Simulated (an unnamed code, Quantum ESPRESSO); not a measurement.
**RbH (Fm-3m): Raman and infrared activity**

Aim: Raman and infrared lines of RbH (Fm-3m).

Program: Quantum ESPRESSO 8.0 development, patched. Level of theory: DFT LDA, scalar-relativistic, plane waves, PseudoDojo norm-conserving pseudopotentials. Results are calculated unless marked as measured.

The database entry behind the starting cell differs from later determinations by our own check (0.1 to 0.3 % short, probably kX units), so it need not match the best structure at ambient conditions.

## 1. Set-up

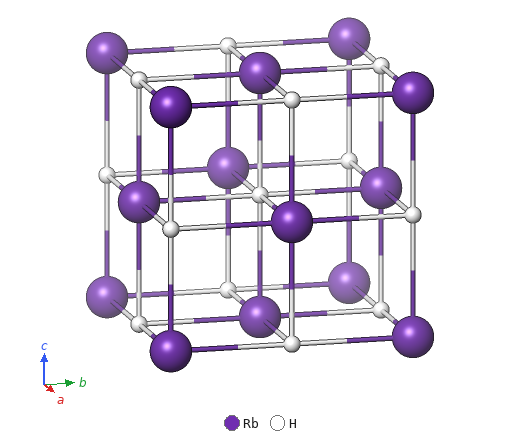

Start, viewed slightly off an axis; rubidium purple, hydrogen white. This picture shows the conventional cell, with its axes. Some periodic images of atoms are drawn too.

## 2. A first look

A cheap run with smearing and empty bands tells whether the crystal has a gap, which decides between fixed occupations and smearing later on.

The input, probe.in:

```
&CONTROL
  calculation = 'scf'
  prefix      = 'x'
  outdir      = './tmp'
  pseudo_dir  = './pseudo'
  tprnfor     = .true.
  tstress     = .true.
  verbosity   = 'high'
/
&SYSTEM
  ibrav       = 0
  nat         = 2
  ntyp        = 2
  ecutwfc     = 74.0
  occupations = 'smearing'
  smearing    = 'gaussian'
  degauss     = 0.01
/
&ELECTRONS
  conv_thr         = 1.0d-07
  mixing_beta      = 0.7
  electron_maxstep = 100
/
ATOMIC_SPECIES
 Rb     85.4678  Rb.upf
 H       1.0080  H.upf
CELL_PARAMETERS angstrom
    -3.018500000    0.000000000    3.018500000
     0.000000000    3.018500000    3.018500000
    -3.018500000    3.018500000    0.000000000
ATOMIC_POSITIONS crystal
 Rb     0.000000000   0.000000000   0.000000000
 H      0.500000000   0.500000000   0.500000000
K_POINTS automatic
 6 6 6 0 0 0
```

Launch:

```bash
$ OMP_NUM_THREADS=1 mpirun -n 2 pw.x -nk 2 -in probe.in > probe.out
```

The log of the run:

```text
[banners, grids, parts of the stress and lines that vanish by symmetry left out]
Program PWSCF v.8.0dev
     Message from routine setup:
     using ibrav=0 with symmetry is DISCOURAGED, use correct ibrav instead
[...]
kinetic-energy cutoff     =      74.0000  Ry
     charge density cutoff     =     296.0000  Ry
     scf convergence threshold =      1.0E-07
[...]
Exchange-correlation= SLA-PW-NOGX-NOGC
                           (   1   4   0   0   0   0   0)
[...]
48 Sym. Ops., with inversion, found
[...]
(     0          1          0      )
                  (     0          0          1      )
[...]
(  0.0000000  1.0000000  0.0000000 )
                  (  0.0000000  0.0000000  1.0000000 )
[...]
(     1          0         -1      )
                  (     0          0         -1      )
[...]
(  0.0000000 -1.0000000  0.0000000 )
[...]
(     0          1         -1      )
                  (     0          1          0      )
[...]
( -1.0000000  0.0000000  0.0000000 )
                  (  0.0000000  1.0000000  0.0000000 )
[...]
number of k points=    16  Gaussian smearing, width (Ry)=  0.0100
[...]
End of self-consistent calculation
[...]
the Fermi energy is     3.0640 ev
!    total energy              =     -55.39178303 Ry
[...]
convergence has been achieved in   5 iterations
[...]
atom    1 type  1   force =    -0.00000000    0.00000000   -0.00000000
     atom    2 type  2   force =    -0.00000000   -0.00000000   -0.00000000
[...]
Total force =     0.000000     Total SCF correction =     0.000000
[...]
total   stress  (Ry/bohr**3)                   (kbar)     P=      -14.78
[...]
XML data file, charge density, pseudopotentials, collected wavefunctions

   JOB DONE.
```

Elapsed: 4.1 s, on 2 MPI ranks of Intel Xeon Platinum 8488C (Sapphire Rapids), shared host.

This step gave:

```
volume per atom   : 27.50 Å³
pressure          : -1.478 GPa
gap on the k-mesh : 2.535 eV
```

A gap of 2.5 eV opens on this mesh, so the crystal is taken as an insulator; the start stands at -1.5 GPa.

## 3. Relaxation

The relaxation runs at a cutoff a fifth above that of the response, since stress converges more slowly with the basis than frequencies do. Forces and stress are brought to rest with tight thresholds.

The input, relax.in:

```
&CONTROL
  calculation   = 'vc-relax'
  prefix        = 'x'
  outdir        = './tmp'
  pseudo_dir    = './pseudo'
  tprnfor       = .true.
  tstress       = .true.
  forc_conv_thr = 2.0d-05
  etot_conv_thr = 1.0d-07
  nstep         = 40
/
&SYSTEM
  ibrav       = 0
  nat         = 2
  ntyp        = 2
  ecutwfc     = 89
  occupations = 'fixed'
  nbnd        = 7
/
&ELECTRONS
  conv_thr         = 1.0d-11
  mixing_beta      = 0.7
  electron_maxstep = 100
/
&IONS
/
&CELL
  press_conv_thr = 0.2
/
ATOMIC_SPECIES
 Rb     85.4678  Rb.upf
 H       1.0080  H.upf
CELL_PARAMETERS angstrom
    -3.018500000    0.000000000    3.018500000
     0.000000000    3.018500000    3.018500000
    -3.018500000    3.018500000    0.000000000
ATOMIC_POSITIONS crystal
 Rb     0.000000000   0.000000000   0.000000000
 H      0.500000000   0.500000000   0.500000000
K_POINTS automatic
 6 6 6 0 0 0
```

Launch:

```bash
$ OMP_NUM_THREADS=1 mpirun -n 2 pw.x -nk 2 -in relax.in > relax.out
```

The log of the run:

```text
[banners, grids, parts of the stress and lines that vanish by symmetry left out]
[banner, memory and clock lines left out]
Program PWSCF v.8.0dev

[...]
kinetic-energy cutoff     =      89.0000  Ry
     charge density cutoff     =     356.0000  Ry
     scf convergence threshold =      1.0E-11
[...]
energy convergence thresh.=      1.0E-07
     force convergence thresh. =      2.0E-05
     press convergence thresh. =      2.0E-01
     Exchange-correlation= SLA-PW-NOGX-NOGC
                           (   1   4   0   0   0   0   0)
[...]
48 Sym. Ops., with inversion, found
[...]
number of k points=    16
[...]
End of self-consistent calculation
[...]
highest occupied, lowest unoccupied level (ev):     1.9994    4.5352
!    total energy              =     -55.39181167 Ry
[...]
convergence has been achieved in  11 iterations
[...]
atom    1 type  1   force =    -0.00000000   -0.00000000   -0.00000000
     atom    2 type  2   force =    -0.00000000   -0.00000000   -0.00000000
     Total force =     0.000000     Total SCF correction =     0.000000
[...]
total   stress  (Ry/bohr**3)                   (kbar)     P=      -14.70
[...]
number of bfgs steps    =   0
[...]
CELL_PARAMETERS (angstrom)
[...]
ATOMIC_POSITIONS (crystal)
Rb              -0.0000000000       -0.0000000000        0.0000000000
H                0.5000000000        0.5000000000        0.5000000000
[...]
New effective cutoffs (rho, wfc):  357.29   89.42
[...]
End of self-consistent calculation
[...]
highest occupied, lowest unoccupied level (ev):     2.0511    4.5823
!    total energy              =     -55.39208287 Ry
[...]
convergence has been achieved in   5 iterations
[...]
atom    1 type  1   force =    -0.00000000   -0.00000000    0.00000000
     atom    2 type  2   force =     0.00000000    0.00000000   -0.00000000
     Total force =     0.000000     Total SCF correction =     0.000000
[...]
total   stress  (Ry/bohr**3)                   (kbar)     P=      -14.04
[...]
number of bfgs steps    =   1
[...]
WARNING: bfgs curvature condition failed, Theta= 0.842
[...]
CELL_PARAMETERS (angstrom)
[...]
ATOMIC_POSITIONS (crystal)
Rb               0.0000000000       -0.0000000000        0.0000000000
H                0.5000000000        0.5000000000        0.5000000000
[...]
New effective cutoffs (rho, wfc):  359.99   90.10
[...]
End of self-consistent calculation
[...]
highest occupied, lowest unoccupied level (ev):     2.1300    4.6538
!    total energy              =     -55.39246314 Ry
[...]
convergence has been achieved in   7 iterations
[...]
atom    1 type  1   force =     0.00000000    0.00000000   -0.00000000
     atom    2 type  2   force =    -0.00000000   -0.00000000    0.00000000
     Total force =     0.000000     Total SCF correction =     0.000000
[...]
total   stress  (Ry/bohr**3)                   (kbar)     P=      -12.99
[...]
number of bfgs steps    =   2
[...]
CELL_PARAMETERS (angstrom)
[...]
ATOMIC_POSITIONS (crystal)
[...]
New effective cutoffs (rho, wfc):  364.10   91.13
[...]
End of self-consistent calculation
[...]
New effective cutoffs (rho, wfc):  380.15   95.15
[...]
highest occupied, lowest unoccupied level (ev):     2.7402    5.1950
!    total energy              =     -55.39415087 Ry
[...]
convergence has been achieved in   8 iterations
[...]
atom    1 type  1   force =    -0.00000000   -0.00000000   -0.00000000
     atom    2 type  2   force =     0.00000000    0.00000000    0.00000000
     Total force =     0.000000     Total SCF correction =     0.000000
[...]
total   stress  (Ry/bohr**3)                   (kbar)     P=       -3.73
[...]
number of bfgs steps    =   5
[...]
New effective cutoffs (rho, wfc):  387.63   97.02
[...]
highest occupied, lowest unoccupied level (ev):     2.9761    5.3992
!    total energy              =     -55.39426395 Ry
[...]
convergence has been achieved in   8 iterations
[...]
atom    1 type  1   force =     0.00000000    0.00000000   -0.00000000
     atom    2 type  2   force =     0.00000000    0.00000000    0.00000000
     Total force =     0.000000     Total SCF correction =     0.000000
[...]
total   stress  (Ry/bohr**3)                   (kbar)     P=        0.39
[...]
number of bfgs steps    =   6
[...]
New effective cutoffs (rho, wfc):  386.93   96.84
[...]
highest occupied, lowest unoccupied level (ev):     2.9536    5.3798
!    total energy              =     -55.39426509 Ry
[...]
convergence has been achieved in   6 iterations
[...]
atom    1 type  1   force =    -0.00000000    0.00000000   -0.00000000
     atom    2 type  2   force =     0.00000000   -0.00000000    0.00000000
     Total force =     0.000000     Total SCF correction =     0.000000
[...]
total   stress  (Ry/bohr**3)                   (kbar)     P=       -0.02
[...]
number of bfgs steps    =   7
[...]
CELL_PARAMETERS (angstrom)
[...]
ATOMIC_POSITIONS (crystal)
[...]
New effective cutoffs (rho, wfc):  386.95   96.85
[...]
End of self-consistent calculation
[...]
highest occupied, lowest unoccupied level (ev):     2.9544    5.3805
!    total energy              =     -55.39426509 Ry
[...]
convergence has been achieved in   3 iterations
[...]
atom    1 type  1   force =     0.00000000    0.00000000    0.00000000
     atom    2 type  2   force =     0.00000000    0.00000000    0.00000000
     Total force =     0.000000     Total SCF correction =     0.000000
[...]
total   stress  (Ry/bohr**3)                   (kbar)     P=        0.00
[...]
bfgs converged in   9 scf cycles and   8 bfgs steps
[...]
End of BFGS Geometry Optimization
     Final enthalpy           =     -55.3942650921 Ry
     File ./tmp/x.bfgs deleted, as requested
[...]
CELL_PARAMETERS (angstrom)
[...]
ATOMIC_POSITIONS (crystal)
Rb              -0.0000000000       -0.0000000000        0.0000000000
H                0.5000000000        0.5000000000        0.5000000000
[...]
Final scf calculation at the relaxed structure.
[...]
kinetic-energy cutoff     =      89.0000  Ry
     charge density cutoff     =     356.0000  Ry
     scf convergence threshold =      1.0E-13
[...]
press convergence thresh. =      2.0E-01
     Exchange-correlation= SLA-PW-NOGX-NOGC
                           (   1   4   0   0   0   0   0)
[...]
48 Sym. Ops., with inversion, found
[...]
number of k points=    16
[...]
End of self-consistent calculation
[...]
highest occupied, lowest unoccupied level (ev):     2.9544    5.3805
!    total energy              =     -55.39426258 Ry
[...]
convergence has been achieved in  12 iterations
[...]
atom    1 type  1   force =    -0.00000000   -0.00000000   -0.00000000
     atom    2 type  2   force =     0.00000000    0.00000000    0.00000000
     Total force =     0.000000     Total SCF correction =     0.000000
[...]
total   stress  (Ry/bohr**3)                   (kbar)     P=       -0.01
[...]
XML data file, charge density, pseudopotentials, collected wavefunctions
```

It took 33 s on 2 MPI ranks; 64 s of CPU time.

The steps of the relaxation:

| step | energy less that of the first step (eV) | largest force (eV/Å) | pressure (GPa) | volume (Å³) |
| --- | --- | --- | --- | --- |
| 1 | 0.0000 | 0.0000 | -1.47 | 55.01 |
| 2 | -0.0037 | 0.0000 | -1.40 | 54.59 |
| 3 | -0.0089 | 0.0000 | -1.30 | 53.98 |
| 4 | -0.0158 | 0.0000 | -1.13 | 53.07 |
| 5 | -0.0242 | 0.0000 | -0.85 | 51.72 |
| 6 | -0.0318 | 0.0000 | -0.37 | 49.74 |
| 7 | -0.0334 | 0.0000 | 0.04 | 48.31 |
| 8 | -0.0334 | 0.0000 | 0.00 | 48.44 |
| 9 | -0.0334 | 0.0000 | 0.00 | 48.44 |
| 10 | -0.0333 | 0.0000 | 0.00 | 48.44 |

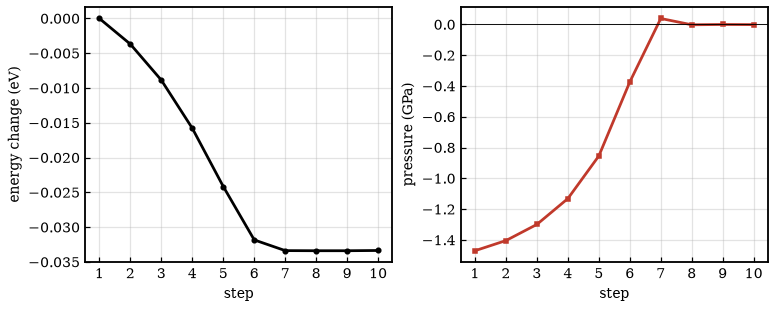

Energy and pressure along the relaxation.

```
conventional cell, symmetrised  before  after   change
                         a (Å)   6.037  5.787   -4.1 %
                         b (Å)   6.037  5.787   -4.1 %
                         c (Å)   6.037  5.787   -4.1 %
              volume (Å³/atom)   27.50  24.22  -11.9 %
```

Final coordinates:

```
Rb H
1.0
    -2.89325    0.00000    2.89325
     0.00000    2.89325    2.89325
    -2.89325    2.89325    0.00000
Rb H
1 1
Direct
  0.00000 0.00000 0.00000
  0.50000 0.50000 0.50000
```

The last row of the table of steps is pw.x's closing run on a basis chosen anew for the final cell, so its energy can jump.

Numbers from this step:

```
volume per atom   : 24.22 Å³
pressure          : -0.001 GPa
gap on the k-mesh : 2.426 eV
```

The volume changes by -11.9 % from the cell with which this run began.

## 4. Ground state

Perturbation theory inherits every error of the wavefunctions, so the threshold is set near the limit of the arithmetic. With a gap, occupations are fixed, which also allows the response to an electric field.

The input, scf.in:

```
&CONTROL
  calculation = 'scf'
  prefix      = 'x'
  outdir      = './tmp'
  pseudo_dir  = './pseudo'
  tprnfor     = .true.
  tstress     = .true.
/
&SYSTEM
  ibrav       = 0
  nat         = 2
  ntyp        = 2
  ecutwfc     = 74.0
  occupations = 'fixed'
  nbnd        = 7
/
&ELECTRONS
  conv_thr         = 1.0d-12
  mixing_beta      = 0.7
  electron_maxstep = 100
/
ATOMIC_SPECIES
 Rb     85.4678  Rb.upf
 H       1.0080  H.upf
CELL_PARAMETERS angstrom
    -2.893252130    0.000000000    2.893252130
     0.000000000    2.893252130    2.893252130
    -2.893252130    2.893252130    0.000000000
ATOMIC_POSITIONS crystal
 Rb     0.000000000   0.000000000   0.000000000
 H      0.500000000   0.500000000   0.500000000
K_POINTS automatic
 8 8 8 0 0 0
```

Launch:

```bash
$ OMP_NUM_THREADS=1 mpirun -n 2 pw.x -nk 2 -in scf.in > scf.out
```

The log of the run:

```text
[banners, grids, parts of the stress and lines that vanish by symmetry left out]
[banner, memory and clock lines left out]
Program PWSCF v.8.0dev

[...]
kinetic-energy cutoff     =      74.0000  Ry
     charge density cutoff     =     296.0000  Ry
     scf convergence threshold =      1.0E-12
[...]
Exchange-correlation= SLA-PW-NOGX-NOGC
                           (   1   4   0   0   0   0   0)
[...]
48 Sym. Ops., with inversion, found
[...]
number of k points=    29
[...]
c_bands:  1 eigenvalues not converged
[...]
End of self-consistent calculation
[...]
highest occupied, lowest unoccupied level (ev):     2.9543    5.3805
!    total energy              =     -55.39423827 Ry
[...]
convergence has been achieved in  10 iterations
[...]
atom    1 type  1   force =     0.00000000    0.00000000    0.00000000
     atom    2 type  2   force =     0.00000000    0.00000000    0.00000000
     Total force =     0.000000     Total SCF correction =     0.000000
[...]
total   stress  (Ry/bohr**3)                   (kbar)     P=       -0.08
[...]
XML data file, charge density, pseudopotentials, collected wavefunctions
```

Elapsed: 7.3 s, on 2 MPI ranks; 13 s of CPU time.

Read from the output:

* pressure: -0.008 GPa

The cell stands at -0.008 GPa, close enough for phonons.

(Part 1 of 3 ends here.)

[Host names and launcher messages were left out of these logs when they were recorded.]

[Logs are printed without paths, hosts, clocks, repeated set-up lines and the standing remarks that a program may print on its own settings, such as how far it seeks lower states.]

[Hosts, paths, dates, database ids (printed as entryN), source tags and the programs' standing remarks are cut or masked in the printed files.]
